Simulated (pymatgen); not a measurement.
# X-ray and neutron powder patterns of Ba₂FeMoO₆

Ba₂FeMoO₆ in the triclinic space group P1̄; a = 5.729 Å, b = 5.777 Å, c = 5.785 Å, α = 60.3°, β = 60.4° and γ = 60.5° (computed by DFT). The two patterns below are simulations from the same structure, for Cu Kα₁ radiation (1.5406 Å) and neutrons of 1.5402 Å (without magnetic scattering). The axis d doesn’t depend on the wavelength, so lines of the same planes stand at the same place.

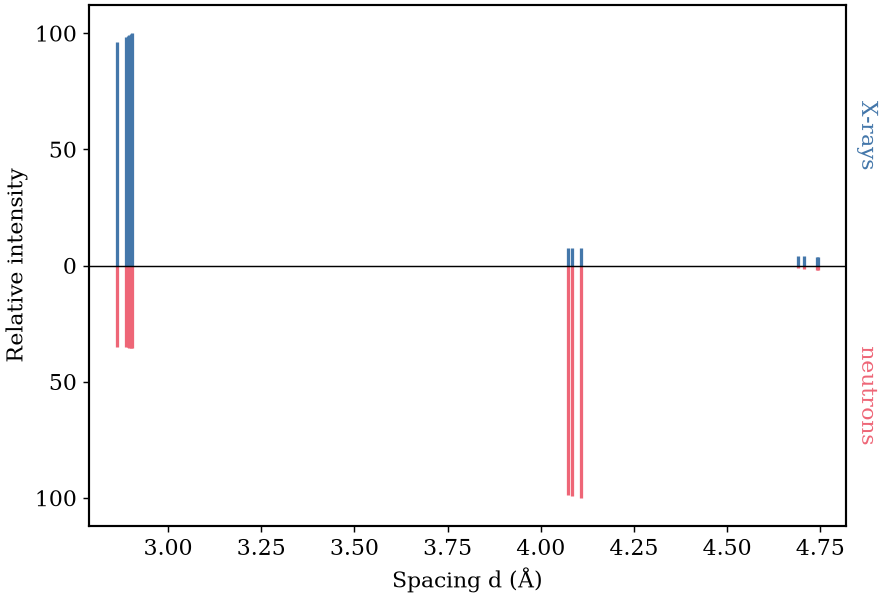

In the range that both cover, (011̄) (d = 2.904 Å) is the strongest line with X-rays and (011) (d = 4.107 Å) with neutrons. (011) goes from 8 % with X-rays to 100 % with neutrons. (011̄) goes from 100 % with X-rays to 36 % with neutrons. X-rays scatter from electrons, so Ba with 56 of them outweighs O with 8, and the atoms' scattering falls off towards small d. Neutrons scatter from nuclei, without such a fall-off, and with scattering lengths that have nothing to do with the number of electrons: 5.1 fm for Ba, 6.7 fm for Mo, 9.4 fm for Fe and 5.8 fm for O. The X-ray pattern was computed with B factors of 0.8 to 1.2 Å², the neutron pattern with the atoms at rest. Both patterns are scaled to their strongest line in the range shown; lines under about 0.5 % are missing. Whether Ba₂FeMoO₆ takes this structure at room conditions isn't tested here.

Wall times of the underlying runs (pymatgen, Ba2FeMoO6), all on 1 thread of Arm Neoverse V2, shared host:

| run | wall time |
| --- | --- |
| X-ray powder pattern | 1.4 s |
| neutron powder pattern | 1.5 s |
